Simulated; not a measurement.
**TlB₃P₄ (charge −1): geometry relaxation (part 1 of 2)**

The run: geometry relaxation of TlB₃P₄ (defect cell, 8 atoms in the cell, total charge −1). Method and program: DFT PBE, scalar-relativistic, plane waves, PAW, spin-polarised.

The structure derives from a Materials Project entry. It belongs to a series of runs on one base structure; here: Tl on a B site (a), charge -1, atoms relaxed at the host's cell. Figures and captions count atoms from 1; the log counts them from 0 in places.

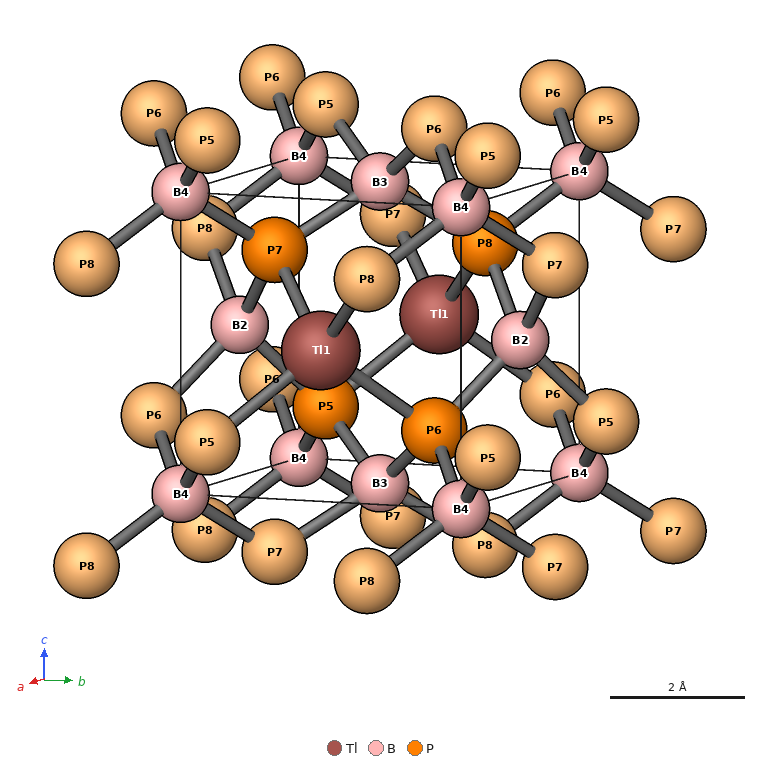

Figure 1. The input geometry (ball-and-stick view of the cell of the calculation, seen slightly off an axis; neighbours outside the cell are drawn fainter; atoms are numbered from 1 in the order of the input). Near neighbours in the crystal (not all of them lie inside the picture): Tl has 4 P at 2.24 Å; B has 4 P at 1.90 Å; P has 3 B at 1.90 Å and 1 Tl at 2.24 Å.

### Results in brief

- outcome: converged
- electrons treated: 43
- free energy: −14915.9227 eV
- Fermi energy: 14.083 eV
- gap on the k-point mesh: none (metallic)
- net moment of the cell: 0.01 μB
- integrated absolute moment: 0.01 μB
- final volume: 94.08 Å³
- largest force (length of the vector) at the end: 0.006 eV/Å
- hardware: 4 threads of Intel Xeon @ 2.50GHz (Skylake/Cascade Lake), 64 GiB of memory available, shared host
- wall time: 3.7 s (CPU time 12 s)
- peak memory: 0.49 GiB

### Notes

Warnings of the run: some starting moments were not kept. Spin–orbit coupling is left out, which matters for Tl.

### Input file
```yaml
crystal:
  lattice:
    - [4.5481928018, 0.0, 0.0]
    - [0.0, 4.5481928018, 0.0]
    - [0.0, 0.0, 4.5481928018]
  atoms:
    - { symbol: Tl, position: [0.0, 0.5, 0.5], spin: 0.2 }
    - { symbol: B, position: [0.5, 0.0, 0.5] }
    - { symbol: B, position: [0.5, 0.5, 0.0] }
    - { symbol: B, position: [0.0, 0.0, 0.0] }
    - { symbol: P, position: [0.2847581386, 0.2152418614, 0.2152418614], spin: 0.2 }
    - { symbol: P, position: [0.7152418614, 0.7847581386, 0.2152418614], spin: 0.2 }
    - { symbol: P, position: [0.7152418614, 0.2152418614, 0.7847581386], spin: 0.2 }
    - { symbol: P, position: [0.2847581386, 0.7847581386, 0.7847581386], spin: 0.2 }
  host:
    lattice:
      - [0.0, 2.2740964009, 2.2740964009]
      - [2.2740964009, 0.0, 2.2740964009]
      - [2.2740964009, 2.2740964009, 0.0]
    atoms:
      - { symbol: B, position: [0.0, 0.0, 0.0] }
      - { symbol: P, position: [0.25, 0.25, 0.25] }
total_charge: -1
basis:
  ecutwfc: 420
  xc_grid: 2
kpoints:
  mp_grid: { grid: [3, 3, 3], shift: [0.0, 0.0, 0.0] }
hamiltonian:
  xc: pbe
scf:
  occupations: { method: gaussian, width: 0.01 }
output:
  forces: true
  stress: false
  eigenvalues: true
  populations: true
  charged_corrections:
    defect_position: [0.0, 0.5, 0.5]
    epsilon: [[9.2563, 0.0, 0.0], [0.0, 9.2563, 0.0], [0.0, 0.0, 9.2563]]
  write_density: true
  write_potential: true
  elf: true
  volumetric_format: npy
magnetization:
  spin_polarized: true
relax:
  adjacent_minimum: "off"
  f_tol: 0.025
  max_steps: 45
```

Launched with:
```bash
dft run input.yaml --threads 4 --pin off --max-ram 8192MiB --backend cpu --events-out ev --progress --plain --runs-dir out
```

### What the program printed
```
Engine: dft, x86_64-unknown-linux-gnu
Pseudopotentials: kind: paw
Pseudopotential: Tl, paw, valence charge 13, recommended cutoff 420 eV (normal), Tl.paw
Pseudopotential: B, paw, valence charge 3, recommended cutoff 420 eV (normal), B.paw
Pseudopotential: P, paw, valence charge 5, recommended cutoff 420 eV (normal), P.paw
Functional definition: PBE
  parameter kappa = 0.804
  parameter beta = 0.06672455060314922
  exchange = pbe_x(kappa = kappa, mu = beta*pi^2/3)
  correlation = pbe_c(beta = beta)
Crystal: 8 atoms, lattice volume = 94.084 Å³
Basis set: ecut = 420 eV, 1839 PW (Γ), exchange–correlation on 64×64×64 points (8 copies of the dense FFT grid, shifted against one another)
Bands: 30, of which v1, the nominal top of the filled ones, is band 22 counted from 1 (21 counted from 0)
Symmetry: 24 space group operations
Space group: P-43m (ITA 215), of the structure as read, at distance tolerance 4.5e-5 Å
Magnetic group: BNS 215.70 (UNI 1572), of the structure as read, at distance tolerance 4.5e-5 Å
k-points: 4 of 27 (time reversal used)
Non-local potential: Tl, projectors of the file, l = 0: 2, l = 1: 2, l = 2: 2, l = 3: 1
Non-local potential: B, projectors of the file, l = 0: 2, l = 1: 2, l = 2: 1
Non-local potential: P, projectors of the file, l = 0: 2, l = 1: 2, l = 2: 2
PAW form: soft (Blöchl's): semilocal exchange-correlation on the pseudo side does not see the compensation charge
PAW one-centre angular grid: Tl, 590 points (default); XC on 64 Gauss nodes
PAW one-centre angular grid: B, 110 points (default); XC on 64 Gauss nodes
PAW one-centre angular grid: P, 110 points (default); XC on 64 Gauss nodes
Initial density: superposition of atomic densities (chi_scale 0.1, normalization cell, long waves kept (reshape's long-wave potential 0.01 eV rms))
Starting moments: Σ|m| = 1 μB on 5 of 8 sites
Initial wavefunctions: pseudopotential atomic-orbital guess
Functional: x = pbe(κ = 0.804, μ = 0.2195149727645171), c = pbe(β = 0.06672455060314922)
SCF iter   1: F=—  HF=-14919.092756 eV  |F-HF|=—  |Δ(HF+E_count)|=         —  Δρ=4.67e-2 (↑4.67e-2 ↓4.39e-2)  dr2=9.52e0  dr2_m=3.23e-2  M=0.185 μB ∫|m|=0.191 μB  β_m=0.30  ethr=3.10e-3  ⟨swp⟩=7.8  Hψ=1377  notcnv=0
preconditioner: auto → Resta (q_TF=auto, 2.395 Å⁻¹)  ε∞=5.5  [insulator: Δε(μ)=0.014 eV  Ē_g=11.829 eV  σ=0.010 eV  W_gap=0.58  n_scr=26 (ndim 8)  ℏωp=25.1 eV  f_vac=0.000  D(μ)=13.52/eV (n_scr^D=202)  ε∞_Penn≈5.5]
spin=Collinear: Resta preconditioning applied to the charge; magnetization (m = ρ↑ − ρ↓) channel mixes plain (no charge-response kernel on spin).
SCF iter   2: F=—  HF=-14917.093012 eV  |F-HF|=—  |Δ(HF+E_count)|=    2.00e0  Δρ=2.99e-2 (↑2.99e-2 ↓2.90e-2)  dr2=3.76e0  dr2_m=1.78e-2  M=0.185 μB ∫|m|=0.186 μB  β_m=0.30  ethr=3.10e-3  ⟨swp⟩=2.9  Hψ=483  notcnv=0  defer=22
SCF iter   3: F=—  HF=-14915.916418 eV  |F-HF|=—  |Δ(HF+E_count)|=    1.18e0  Δρ=9.98e-3 (↑7.32e-3 ↓9.98e-3)  dr2=1.85e-1  dr2_m=1.22e-2  M=0.038 μB ∫|m|=0.060 μB  β_m=0.30  ethr=3.10e-3  ⟨swp⟩=3.2  Hψ=476  notcnv=0  defer=22
SCF iter   4: F=—  HF=-14915.889256 eV  |F-HF|=—  |Δ(HF+E_count)|=   2.72e-2  Δρ=4.83e-3 (↑3.04e-3 ↓4.83e-3)  dr2=2.97e-2  dr2_m=6.07e-3  M=0.037 μB ∫|m|=0.049 μB  β_m=0.30  ethr=4.31e-4  ⟨swp⟩=3.8  Hψ=529  notcnv=0  defer=20
SCF iter   5: F=—  HF=-14915.889888 eV  |F-HF|=—  |Δ(HF+E_count)|=   6.32e-4  Δρ=2.14e-3 (↑2.14e-3 ↓2.07e-3)  dr2=1.92e-3  dr2_m=3.03e-3  M=0.037 μB ∫|m|=0.043 μB  β_m=0.30  ethr=6.91e-5  ⟨swp⟩=2.2  Hψ=432  notcnv=0  defer=20
SCF iter   6: F=—  HF=-14915.892354 eV  |F-HF|=—  |Δ(HF+E_count)|=   2.47e-3  Δρ=1.45e-3 (↑1.45e-3 ↓1.29e-3)  dr2=2.07e-4  dr2_m=1.53e-3  M=0.037 μB ∫|m|=0.040 μB  β_m=0.30  ethr=4.48e-6  ⟨swp⟩=2.0  Hψ=442  notcnv=0  defer=20
Mixer restart at iter 6: flushing history
spin-set hold released at iteration 6 (site moments contracting): the magnetisation degrees of freedom join the quasi-Newton model from the next iteration; the mixer history was flushed
SCF iter   7: F=—  HF=-14915.893123 eV  |F-HF|=—  |Δ(HF+E_count)|=   7.69e-4  Δρ=1.03e-3 (↑1.03e-3 ↓9.28e-4)  dr2=1.10e-4  dr2_m=7.77e-4  M=0.037 μB ∫|m|=0.039 μB  β_m=0.65  ethr=4.82e-7  ⟨swp⟩=1.6  Hψ=275  notcnv=0  defer=20
SCF iter   8: F=—  HF=-14915.894029 eV  |F-HF|=—  |Δ(HF+E_count)|=   9.06e-4  Δρ=9.93e-5 (↑9.16e-5 ↓9.93e-5)  dr2=2.33e-6  dr2_m=7.25e-6  M=0.027 μB ∫|m|=0.028 μB  β_m=0.79  ethr=2.56e-7  ⟨swp⟩=2.0  Hψ=419  notcnv=0  defer=20
SCF iter   9: F=—  HF=-14915.894046 eV  |F-HF|=—  |Δ(HF+E_count)|=   1.64e-5  Δρ=2.26e-5 (↑2.04e-5 ↓2.26e-5)  dr2=1.67e-7  dr2_m=3.65e-7  M=0.024 μB ∫|m|=0.024 μB  β_m=0.90  ethr=5.41e-9  ⟨swp⟩=18.6  Hψ=2312  notcnv=0
SCF iter  10: F=—  HF=-14915.894047 eV  |F-HF|=—  |Δ(HF+E_count)|=   1.02e-6  Δρ=8.88e-6 (↑8.38e-6 ↓8.88e-6)  dr2=9.18e-9  dr2_m=6.23e-8  M=0.022 μB ∫|m|=0.023 μB  β_m=0.95  ethr=3.89e-10  ⟨swp⟩=10.2  Hψ=1738  notcnv=0
SCF iter  11: F=—  HF=-14915.894047 eV  |F-HF|=—  |Δ(HF+E_count)|=   1.62e-7  Δρ=6.88e-6 (↑6.77e-6 ↓6.88e-6)  dr2=4.80e-9  dr2_m=3.92e-8  M=0.021 μB ∫|m|=0.022 μB  β_m=0.97  ethr=2.14e-11  ⟨swp⟩=8.2  Hψ=1411  notcnv=0
SCF iter  12: F=—  HF=-14915.894047 eV  |F-HF|=—  |Δ(HF+E_count)|=   1.54e-7  Δρ=4.80e-6 (↑4.61e-6 ↓4.80e-6)  dr2=9.13e-10  dr2_m=1.89e-8  M=0.020 μB ∫|m|=0.021 μB  β_m=0.99  ethr=1.12e-11  ⟨swp⟩=8.5  Hψ=1447  notcnv=0
SCF iter  13: F=-14915.894047 eV  HF=-14915.894047 eV  |F-HF|=2.51e-9  |Δ(HF+E_count)|=   1.43e-7  Δρ=1.79e-6 (↑1.79e-6 ↓1.60e-6)  dr2=8.04e-10  dr2_m=2.32e-9  M=0.018 μB ∫|m|=0.018 μB  ethr=2.12e-12  ⟨swp⟩=9.8  Hψ=1623  notcnv=0
SCF 1 converged in 13 iterations: F = -14915.894047 eV  dr2 = 8.04e-10
  greatest PAW one-centre occupation: 0.957 electrons in one spin orbital (limit 2), on the Tl atom at site 0 (counted from 0), in its partial waves of l = 2
relax step   1: F+E_penalty+E_count = -14915.89404736 eV  Δ(F+E_penalty+E_count) = +0.000e0 eV  max|allowed force component| = 4.136e-1 eV/Å  Δτ_max = 0.0000 Å  (13 SCF iters, dr2 threshold 1.56e-5 eV, accepted)
Initial density: handed on by an earlier stage of this run
Starting moments: Σ|m| = 1 μB on 5 of 8 sites; this step starts from the density that it was given
Initial wavefunctions: those handed on with the density
iter 1 solved again at ethr=4.33e-6 eV; its pass at ethr=3.10e-3 eV (dr2=1.86e-3 eV) is discarded
SCF iter   1: F=—  HF=-14915.923021 eV  |F-HF|=—  |Δ(HF+E_count)|=         —  Δρ=8.40e-4 (↑8.33e-4 ↓8.40e-4)  dr2=1.99e-3  dr2_m=1.34e-5  M=0.014 μB ∫|m|=0.015 μB  β_m=0.30  ethr=4.33e-6  ⟨swp⟩=2.9  Hψ=1028  notcnv=0  defer=18
preconditioner: auto → Resta (q_TF=auto, 2.395 Å⁻¹)  ε∞=5.1  [insulator: Δε(μ)=0.262 eV  Ē_g=12.343 eV  σ=0.010 eV  W_gap=0.77  n_scr=26 (ndim 8)  ℏωp=25.1 eV  f_vac=0.000  D(μ)=7.61/eV (n_scr^D=80)  ε∞_Penn≈5.1]
spin=Collinear: Resta preconditioning applied to the charge; magnetization (m = ρ↑ − ρ↓) channel mixes plain (no charge-response kernel on spin).
SCF iter   2: F=—  HF=-14915.922762 eV  |F-HF|=—  |Δ(HF+E_count)|=   2.60e-4  Δρ=5.81e-4 (↑5.75e-4 ↓5.81e-4)  dr2=8.07e-4  dr2_m=7.46e-6  M=0.014 μB ∫|m|=0.015 μB  β_m=0.56  ethr=4.33e-6  ⟨swp⟩=1.0  Hψ=222  notcnv=0  defer=18
SCF iter   3: F=—  HF=-14915.922652 eV  |F-HF|=—  |Δ(HF+E_count)|=   1.09e-4  Δρ=1.39e-4 (↑1.37e-4 ↓1.39e-4)  dr2=3.97e-5  dr2_m=4.33e-7  M=0.014 μB ∫|m|=0.014 μB  β_m=0.69  ethr=1.88e-6  ⟨swp⟩=2.2  Hψ=372  notcnv=0  defer=18
iter 4 did not close the SCF: its close was put off for a magnetic moment that had not settled (scf_convergence_deferred on its scf_iter line)
SCF iter   4: F=-14915.922654 eV  HF=-14915.922655 eV  |F-HF|=8.11e-7  |Δ(HF+E_count)|=   2.83e-6  Δρ=2.23e-5 (↑2.23e-5 ↓2.09e-5)  dr2=1.92e-6  dr2_m=8.07e-9  M=0.014 μB ∫|m|=0.014 μB  β_m=0.84  ethr=2.49e-8  ⟨swp⟩=17.4  Hψ=2160  notcnv=0
SCF iter   5: F=-14915.922655 eV  HF=-14915.922655 eV  |F-HF|=7.58e-8  |Δ(HF+E_count)|=   1.09e-7  Δρ=5.58e-6 (↑5.58e-6 ↓5.28e-6)  dr2=1.32e-7  dr2_m=1.70e-10  M=0.014 μB ∫|m|=0.014 μB  ethr=4.47e-9  ⟨swp⟩=8.0  Hψ=1708  notcnv=0
the starting moments were not kept: the SCF closed with an absolute magnetisation of 1.4e-2 μB, where they sum to 1 μB in size (5 sites). That is at most 0.1 of that sum.
SCF 2 converged in 5 iterations: F = -14915.922655 eV  dr2 = 1.32e-7
relax step   2: F+E_penalty+E_count = -14915.92265502 eV  Δ(F+E_penalty+E_count) = -2.861e-2 eV  max|allowed force component| = 3.654e-3 eV/Å  Δτ_max = 0.0203 Å  (5 SCF iters, dr2 threshold 1.07e-5 eV, accepted)
iter 1 solved again at ethr=3.08e-10 eV; its pass at ethr=3.10e-3 eV (dr2=1.33e-7 eV) is discarded
SCF iter   1: F=—  HF=-14915.922655 eV  |F-HF|=—  |Δ(HF+E_count)|=         —  Δρ=5.58e-6 (↑5.58e-6 ↓5.28e-6)  dr2=1.32e-7  dr2_m=1.70e-10  M=0.014 μB ∫|m|=0.014 μB  β_m=0.30  ethr=3.08e-10  ⟨swp⟩=1.0  Hψ=672  notcnv=0
preconditioner: auto → Resta (q_TF=auto, 2.395 Å⁻¹)  ε∞=5.1  [insulator: Δε(μ)=0.265 eV  Ē_g=12.329 eV  σ=0.010 eV  W_gap=0.77  n_scr=26 (ndim 8)  ℏωp=25.1 eV  f_vac=0.000  D(μ)=7.68/eV (n_scr^D=80)  ε∞_Penn≈5.1]
spin=Collinear: Resta preconditioning applied to the charge; magnetization (m = ρ↑ − ρ↓) channel mixes plain (no charge-response kernel on spin).
iter 2 did not close the SCF: its close was put off for a magnetic moment that had not settled (scf_convergence_deferred on its scf_iter line)
SCF iter   2: F=-14915.922655 eV  HF=-14915.922655 eV  |F-HF|=1.83e-8  |Δ(HF+E_count)|=   1.75e-8  Δρ=3.55e-6 (↑3.55e-6 ↓3.34e-6)  dr2=5.17e-8  dr2_m=1.27e-10  M=0.014 μB ∫|m|=0.014 μB  β_m=0.53  ethr=2.33e-10  ⟨swp⟩=6.2  Hψ=1306  notcnv=0
iter 3 did not close the SCF: its close was put off for a magnetic moment that had not settled (scf_convergence_deferred on its scf_iter line)
SCF iter   3: F=-14915.922655 eV  HF=-14915.922655 eV  |F-HF|=1.95e-9  |Δ(HF+E_count)|=   1.04e-9  Δρ=9.63e-7 (↑9.15e-7 ↓9.63e-7)  dr2=3.65e-9  dr2_m=6.64e-11  M=0.014 μB ∫|m|=0.014 μB  β_m=0.77  ethr=1.20e-10  ⟨swp⟩=5.6  Hψ=1394  notcnv=0
iter 4 did not close the SCF: its close was put off for a magnetic moment that had not settled (scf_convergence_deferred on its scf_iter line)
SCF iter   4: F=-14915.922655 eV  HF=-14915.922655 eV  |F-HF|=4.18e-11  |Δ(HF+E_count)|=   2.44e-9  Δρ=2.56e-7 (↑2.38e-7 ↓2.56e-7)  dr2=2.41e-11  dr2_m=4.67e-11  M=0.014 μB ∫|m|=0.014 μB  β_m=0.88  ethr=8.48e-12  ⟨swp⟩=4.8  Hψ=1257  notcnv=0
SCF iter   5: F=-14915.922655 eV  HF=-14915.922655 eV  |F-HF|=4.55e-11  |Δ(HF+E_count)|=  1.02e-10  Δρ=2.24e-7 (↑2.19e-7 ↓2.24e-7)  dr2=1.11e-12  dr2_m=4.22e-11  M=0.014 μB ∫|m|=0.014 μB  ethr=1.00e-12  ⟨swp⟩=4.9  Hψ=1052  notcnv=0
the starting moments were not kept: the SCF closed with an absolute magnetisation of 1.4e-2 μB, where they sum to 1 μB in size (5 sites). That is at most 0.1 of that sum.
SCF 3 converged in 5 iterations: F = -14915.922655 eV  dr2 = 1.11e-12
relax step   3: F+E_penalty+E_count = -14915.92265508 eV  Δ(F+E_penalty+E_count) = -5.986e-8 eV  max|allowed force component| = 3.679e-3 eV/Å  Δτ_max = 0.0000 Å  (5 SCF iters, accepted)
```

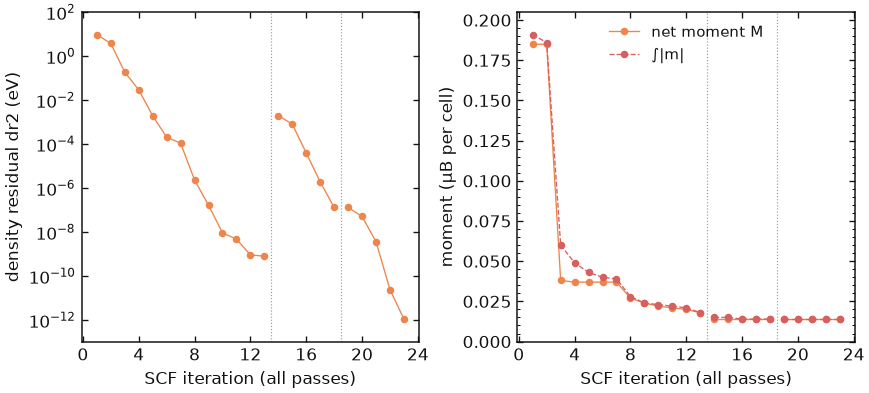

Figure 2. Convergence of the self-consistent field: density residual dr2 and magnetic moment against the SCF iteration. The dotted lines part the SCF passes of the relaxation: geometry steps, rejected trials and re-solves on a re-selected basis. The passes take 13, 5 and 5 iterations. The net moment goes from 0.2 to 0.0 μB per cell, and ∫|m| falls to zero.
